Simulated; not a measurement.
# Ti vacancy in TiO₂: how the atoms around it move

A Ti vacancy in TiO₂, a crystal with space group I4₁/amd: charge state −1, in a supercell of 47 atoms whose total spin moment was set to 1 μB. The atoms were relaxed with r²SCAN.

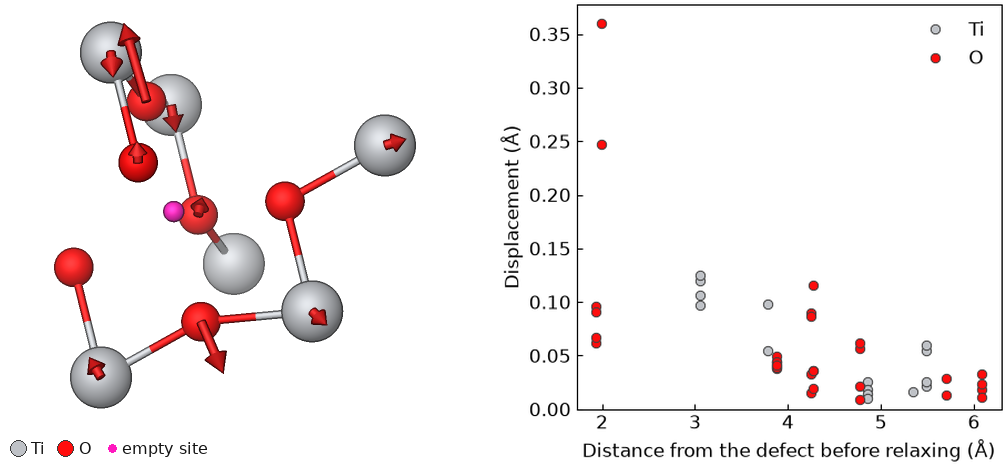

Left: the surroundings of the defect before relaxing, with arrows 4 times as long as the displacements. Right: how far each atom moves.

The nearest neighbours of the empty site are six O. Some of them move toward it and others away: O from 1.93–1.99 Å to 1.87–2.35 Å. The largest displacement is 0.36 Å; beyond 3.8 Å, half the shortest distance between a defect and its periodic image, no atom moves by more than 0.12 Å.

Cost of the run (relaxation of atoms, r2SCAN, spin-polarised, Ti15O32, 47 atoms, charge -1, k-mesh 1×1×1, cutoff 500 eV): 5.7 min of wall time on 4 threads of Arm Neoverse V2, shared host.
